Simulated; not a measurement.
# C3H11InSi: a spread of methods and bases, part 2 of 2

Gaussian basis; the settings change from run to run. Earlier steps stand in the parts before.

## (7) PBE0/def2-TZVPD

Options: charge -1, multiplicity 2, restricted open-shell orbitals, coordinates scaled by 1.12.

Input file in.yaml:

```yaml
crystal:
  periodic: [false, false, false]
  atoms:
    - {symbol: C, position_ang: [-0.546526, 0.717237, -1.920918]}
    - {symbol: Si, position_ang: [0.012620, -0.030687, -0.030346]}
    - {symbol: C, position_ang: [1.975226, 0.619303, 0.394329]}
    - {symbol: C, position_ang: [-0.002700, -2.136148, -0.097620]}
    - {symbol: In, position_ang: [-1.778262, 0.976656, 2.013352]}
    - {symbol: H, position_ang: [0.238285, 0.327858, -2.778906]}
    - {symbol: H, position_ang: [-1.666122, 0.340839, -2.242097]}
    - {symbol: H, position_ang: [-0.544052, 1.940905, -1.934761]}
    - {symbol: H, position_ang: [2.371072, 0.191588, 1.470719]}
    - {symbol: H, position_ang: [2.047654, 1.840664, 0.423683]}
    - {symbol: H, position_ang: [2.745368, 0.218351, -0.471715]}
    - {symbol: H, position_ang: [-1.116613, -2.567046, -0.365206]}
    - {symbol: H, position_ang: [0.773803, -2.543209, -0.954812]}
    - {symbol: H, position_ang: [0.333577, -2.618030, 0.975909]}
    - {symbol: H, position_ang: [-2.272118, 2.859298, 2.117982]}
    - {symbol: H, position_ang: [-2.571222, -0.137568, 3.400407]}
basis:
  gaussian: {orbitals: def2-TZVPD}
total_charge: -1
magnetization: {spin_polarized: false, initial_magnetization: 1}
hamiltonian: {xc: {name: PBE0}}
output: {forces: true}
```

Run with:

```sh
> dft run in.yaml --threads 4 --pin off --events-out ev --progress --plain --max-ram 11315MiB
```

Log, cut to the lines that bear on the results:

```text
Functional definition: PBE0
  name "PBE0"
  cite "Adamo & Barone, J. Chem. Phys. 110, 6158 (1999) doi:10.1063/1.478522"
  cite "Perdew, Burke & Ernzerhof, Phys. Rev. Lett. 77, 3865 (1996) doi:10.1103/PhysRevLett.77.3865"
  parent pbe
[...]
1892 factors; their error is unknown
[...]
mean field -16333.38534811 eV, -600.2408403769 hartree, gradient 2.9e-5 eV, S^2 0.750000; 7 other end points of the search recorded, 0 dependent functions left out
[...]
reference -16333.38541183 eV, -600.2408427185 hartree; 33, 32 occupied and 276, 277 virtual orbitals, 1892 factors
Total energy: -16333.38541183 eV, -600.2408427185 hartree
Atom 0 at    -0.546526     0.717237    -1.920918 Å, force     0.060143     0.140173    -1.063927 eV/Å
Atom 1 at     0.012620    -0.030687    -0.030346 Å, force    -0.138678     0.135229     0.216404 eV/Å
[...]
Atom 6 at    -1.666122     0.340839    -2.242097 Å, force     2.855104     0.935534     0.937508 eV/Å
Atom 7 at    -0.544052     1.940905    -1.934761 Å, force     0.003276    -3.108154     0.111709 eV/Å
Atom 8 at     2.371072     0.191588     1.470719 Å, force    -1.134848     1.078800    -2.723016 eV/Å
Atom 9 at     2.047654     1.840664     0.423683 Å, force    -0.283568    -3.104310    -0.060137 eV/Å
Atom 10 at     2.745368     0.218351    -0.471715 Å, force    -1.717005     1.016982     2.091893 eV/Å
Atom 11 at    -1.116613    -2.567046    -0.365206 Å, force     2.819655     1.188697     0.683376 eV/Å
Atom 12 at     0.773803    -2.543209    -0.954812 Å, force    -1.903410     0.913762     2.115851 eV/Å
Atom 13 at     0.333577    -2.618030     0.975909 Å, force    -0.843455     1.296853    -2.709233 eV/Å
Atom 14 at    -2.272118     2.859298     2.117982 Å, force     0.415384    -1.369836    -0.143011 eV/Å
Atom 15 at    -2.571222    -0.137568     3.400407 Å, force     0.631525     0.757100    -1.058192 eV/Å
Dipole moment:     0.573845    -0.336365    -0.650221 e Å
```

It took 37 s on 4 threads of Arm Neoverse V1, shared host; peak memory 1.6 GiB.

Largest force 3.147 eV/Å.

## (8) BHLYP/def2-TZVP

Options: a point charge of 2.00 e beside it, D3(BJ) with three-body dispersion, high accuracy.

Input file in.yaml:

```yaml
crystal:
  periodic: [false, false, false]
  atoms:
    - {symbol: C, position_ang: [-0.487970, 0.640390, -1.715106]}
    - {symbol: Si, position_ang: [0.011268, -0.027399, -0.027095]}
    - {symbol: C, position_ang: [1.763595, 0.552949, 0.352080]}
    - {symbol: C, position_ang: [-0.002411, -1.907275, -0.087161]}
    - {symbol: In, position_ang: [-1.587734, 0.872015, 1.797635]}
    - {symbol: H, position_ang: [0.212755, 0.292730, -2.481166]}
    - {symbol: H, position_ang: [-1.487609, 0.304320, -2.001872]}
    - {symbol: H, position_ang: [-0.485761, 1.732950, -1.727465]}
    - {symbol: H, position_ang: [2.117028, 0.171061, 1.313142]}
    - {symbol: H, position_ang: [1.828263, 1.643450, 0.378288]}
    - {symbol: H, position_ang: [2.451221, 0.194956, -0.421174]}
    - {symbol: H, position_ang: [-0.996976, -2.292005, -0.326076]}
    - {symbol: H, position_ang: [0.690896, -2.270723, -0.852511]}
    - {symbol: H, position_ang: [0.297836, -2.337527, 0.871347]}
    - {symbol: H, position_ang: [-2.028677, 2.552945, 1.891055]}
    - {symbol: H, position_ang: [-2.295734, -0.122828, 3.036077]}
basis:
  gaussian: {orbitals: def2-TZVP, point_charges: [{charge: 2.00, position_ang: [5.232, -0.770, 0.909]}]}
hamiltonian: {xc: {name: BHLYP}, dispersion: d3bjatm}
accuracy: high
output: {forces: true}
```

Same command.

Log, cut to the lines that bear on the results:

```text
Functional definition: BHLYP
  name "BHLYP"
  cite "Becke, J. Chem. Phys. 98, 1372 (1993) doi:10.1063/1.464304"
  cite "Becke, Phys. Rev. A 38, 3098 (1988) doi:10.1103/PhysRevA.38.3098"
  cite "Lee, Yang & Parr, Phys. Rev. B 37, 785 (1988) doi:10.1103/PhysRevB.37.785"
[...]
4815 factors; integrals over basis functions are off by at most 2.4e-8 eV
[...]
mean field -16340.15454351 eV, -600.4896037195 hartree, gradient 3.3e-8 eV, S^2 0.000000; 0 other end points of the search recorded, 0 dependent functions left out
[...]
reference -16340.15458319 eV, -600.4896051776 hartree; 32, 32 occupied and 214, 214 virtual orbitals, 4815 factors
Total energy: -16340.71666824 eV, -600.5102614224 hartree
Atom 0 at    -0.487970     0.640390    -1.715106 Å, force     0.379535     0.094075     0.006877 eV/Å
[...]
Atom 6 at    -1.487609     0.304320    -2.001872 Å, force     0.291824     0.056637     0.156725 eV/Å
Atom 7 at    -0.485761     1.732950    -1.727465 Å, force    -0.033783    -0.284839    -0.019983 eV/Å
Atom 8 at     2.117028     0.171061     1.313142 Å, force    -0.235851    -0.031275     0.241047 eV/Å
Atom 9 at     1.828263     1.643450     0.378288 Å, force    -0.002684    -0.301641    -0.017442 eV/Å
Atom 10 at     2.451221     0.194956    -0.421174 Å, force     0.104468    -0.054425    -0.354056 eV/Å
Atom 11 at    -0.996976    -2.292005    -0.326076 Å, force     0.309316     0.148439     0.068578 eV/Å
Atom 12 at     0.690896    -2.270723    -0.852511 Å, force    -0.223383    -0.022564     0.084469 eV/Å
Atom 13 at     0.297836    -2.337527     0.871347 Å, force    -0.156188     0.032530    -0.186292 eV/Å
Atom 14 at    -2.028677     2.552945     1.891055 Å, force     0.166073    -0.201287    -0.131093 eV/Å
Atom 15 at    -2.295734    -0.122828     3.036077 Å, force     0.188286    -0.004314    -0.224574 eV/Å
Dipole moment:    -0.856789     0.071152    -0.247675 e Å
```

It took 33 s on 4 threads of Arm Neoverse V1, shared host; peak memory 2 GiB.

Largest force 1.423 eV/Å, dipole 4.30 D.

## (9) BLYP/def2-SVP

Set apart from the defaults: D3(BJ) dispersion.

Changes to in.yaml since step 8:

```diff
@@ -20,5 +20,3 @@
 basis:
-  gaussian: {orbitals: def2-TZVP, point_charges: [{charge: 2.00, position_ang: [5.232, -0.770, 0.909]}]}
-hamiltonian: {xc: {name: BHLYP}, dispersion: d3bjatm}
-accuracy: high
-output: {forces: true}
+  gaussian: {orbitals: def2-SVP}
+hamiltonian: {xc: {name: BLYP}, dispersion: d3bj}
```

Launched as before.

Log:

```text
Functional definition: BLYP
  name "BLYP"
  cite "Becke, Phys. Rev. A 38, 3098 (1988) doi:10.1103/PhysRevA.38.3098"
  cite "Lee, Yang & Parr, Phys. Rev. B 37, 785 (1988) doi:10.1103/PhysRevB.37.785"
  parameter beta = 0.0042
  parameter a = 0.04918
  parameter b = 0.132
  parameter c = 0.2533
  parameter d = 0.349
  exchange = b88_x(beta = beta)
  correlation = lyp_c(a = a, b = b, c = c, d = d)
1624 factors; their error is unknown
mean field evaluation 1: about -16311.9646 eV, gradient 9.2e1 eV
mean field evaluation 2: about -16246.4151 eV, gradient 1.5e2 eV
mean field evaluation 4: about -16332.7806 eV, gradient 1.1e1 eV
mean field evaluation 8: about -16333.1321 eV, gradient 1.1e-1 eV
mean field evaluation 16: about -16333.0664 eV, gradient 3.0e-4 eV
mean field -16333.06637201 eV, -600.2291182213 hartree, gradient 4.6e-5 eV, S^2 0.000000; 0 other end points of the search recorded, 0 dependent functions left out
reference -16333.06680234 eV, -600.2291340356 hartree; 32, 32 occupied and 109, 109 virtual orbitals, 1624 factors
Total energy: -16333.88253593 eV, -600.2591116922 hartree
```

Run time: 1.9 s. Hardware: 4 threads of Arm Neoverse V1, shared host.

## (10) r2SCAN0/def2-SVPD

Options: atoms shaken by 0.08 Å.

Input file in.yaml:

```yaml
crystal:
  periodic: [false, false, false]
  atoms:
    - {symbol: C, position_ang: [-0.526093, 0.706372, -1.784892]}
    - {symbol: Si, position_ang: [-0.005644, -0.093740, -0.253545]}
    - {symbol: C, position_ang: [1.744478, 0.641067, 0.419671]}
    - {symbol: C, position_ang: [0.063709, -1.909978, -0.192467]}
    - {symbol: In, position_ang: [-1.518890, 0.982079, 1.809752]}
    - {symbol: H, position_ang: [0.339286, 0.367621, -2.392518]}
    - {symbol: H, position_ang: [-1.564882, 0.265568, -2.069427]}
    - {symbol: H, position_ang: [-0.491041, 1.604882, -1.684864]}
    - {symbol: H, position_ang: [2.017601, 0.190596, 1.268295]}
    - {symbol: H, position_ang: [1.870701, 1.724531, 0.417228]}
    - {symbol: H, position_ang: [2.505954, 0.207510, -0.473923]}
    - {symbol: H, position_ang: [-1.111084, -2.259940, -0.426691]}
    - {symbol: H, position_ang: [0.646552, -2.310553, -0.869250]}
    - {symbol: H, position_ang: [0.215840, -2.312386, 1.011953]}
    - {symbol: H, position_ang: [-2.130238, 2.552228, 1.759631]}
    - {symbol: H, position_ang: [-2.239418, -0.173234, 3.090050]}
basis:
  gaussian: {orbitals: def2-SVPD}
hamiltonian: {xc: {name: r2SCAN0}}
output: {forces: true}
```

The command is unchanged.

Log, cut to the lines that bear on the results:

```text
Functional definition: r2SCAN0
  name "r2SCAN0"
  cite "Bursch, Neugebauer, Ehlert & Grimme, J. Chem. Phys. 156, 134105 (2022) doi:10.1063/5.0086040"
  cite "Furness, Kaplan, Ning, Perdew & Sun, J. Phys. Chem. Lett. 11, 8208 (2020) doi:10.1021/acs.jpclett.0c02405"
  cite "Furness, Kaplan, Ning, Perdew & Sun, J. Phys. Chem. Lett. 11, 9248 (2020) doi:10.1021/acs.jpclett.0c03077"
  parent r2scan
[...]
2134 factors; integrals over basis functions are off by at most 1.1e-3 eV
[...]
mean field -16332.00008465 eV, -600.1899328835 hartree, gradient 4.8e-5 eV, S^2 0.000000; 0 other end points of the search recorded, 0 dependent functions left out
[...]
reference -16332.00010188 eV, -600.1899335169 hartree; 32, 32 occupied and 172, 172 virtual orbitals, 2134 factors
Total energy: -16332.00010188 eV, -600.1899335169 hartree
[...]
Atom 6 at    -1.564882     0.265568    -2.069427 Å, force     2.006203     0.951097    -0.030056 eV/Å
Atom 7 at    -0.491041     1.604882    -1.684864 Å, force     0.041570    11.442274     1.019820 eV/Å
Atom 8 at     2.017601     0.190596     1.268295 Å, force     1.194519    -1.778710     3.726435 eV/Å
Atom 9 at     1.870701     1.724531     0.417228 Å, force    -0.146673     0.020999     0.116609 eV/Å
Atom 10 at     2.505954     0.207510    -0.473923 Å, force    -1.549989     1.223735     2.400882 eV/Å
Atom 11 at    -1.111084    -2.259940    -0.426691 Å, force     3.135789     0.709009     0.502209 eV/Å
Atom 12 at     0.646552    -2.310553    -0.869250 Å, force     3.485335    -2.730241    -3.503242 eV/Å
Atom 13 at     0.215840    -2.312386     1.011953 Å, force    -0.102064     1.132853    -3.804056 eV/Å
Atom 14 at    -2.130238     2.552228     1.759631 Å, force    -0.107567     0.676101     0.170815 eV/Å
Atom 15 at    -2.239418    -0.173234     3.090050 Å, force     0.499207     0.792122    -0.550418 eV/Å
Dipole moment:     0.280614    -0.129914    -0.427962 e Å
```

It took 11 s on 4 threads of Arm Neoverse V1, shared host.

Largest force 12.576 eV/Å, dipole 2.54 D.

## (11) The runs in one table

```tsv
level	charge	multiplicity	geometry	functions	energy (eV)	time
wB97X-V/def2-mTZVP	0	1	relaxed	148	-16340.592	10 s
wB97X/def2-SVPD	0	1	relaxed	204	-16337.709	25 s
wB97X/def2-TZVPD	0	1	relaxed	309	-16344.128	29 s
SVWN5/def2-TZVPP	0	1	relaxed	339	-16272.212	47 s
B2PLYP/def2-TZVPP	0	1	relaxed	339	-16331.472	25 s
PBE0/def2-TZVPD	-1	2	scaled	309	-16333.385	37 s
BHLYP/def2-TZVP	0	1	relaxed, point charge	246	-16340.717	33 s
BLYP/def2-SVP	0	1	relaxed	141	-16333.883	1.9 s
r2SCAN0/def2-SVPD	0	1	shaken	204	-16332.000	11 s
```

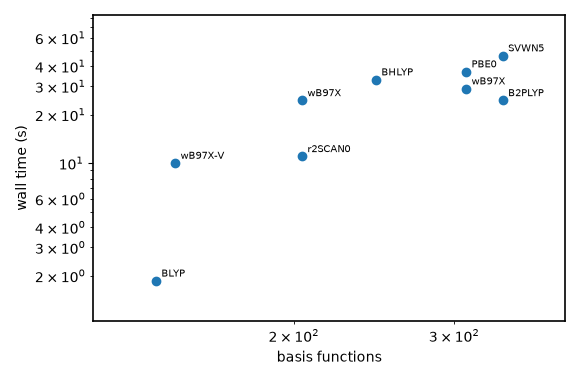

Wall time against the number of basis functions (shared host).

## (12) Results

What follows sums up all 2 parts.

```
                                         quantity                   value
                                             runs                       9
                                         quickest    BLYP/def2-SVP, 1.9 s
                                          slowest  SVWN5/def2-TZVPP, 47 s
spread of total energies, same state and geometry                 71.9 eV
                  dipole, same state and geometry          1.64 to 1.72 D
```

SVWN5/def2-TZVPP took 25 times as long as BLYP/def2-SVP. The jobs differ in tasks and options as well as level. The totals spread over 72 eV; they can't be compared across methods or bases. At the PBE0-D4/def2-TZVP geometry and in the same state, the sound runs without point charges leave forces up to 0.48 eV/Å (SVWN5/def2-TZVPP), against 12.6 eV/Å where the atoms were moved. At that geometry and state the dipole changes by 5 % between the lowest and highest value.
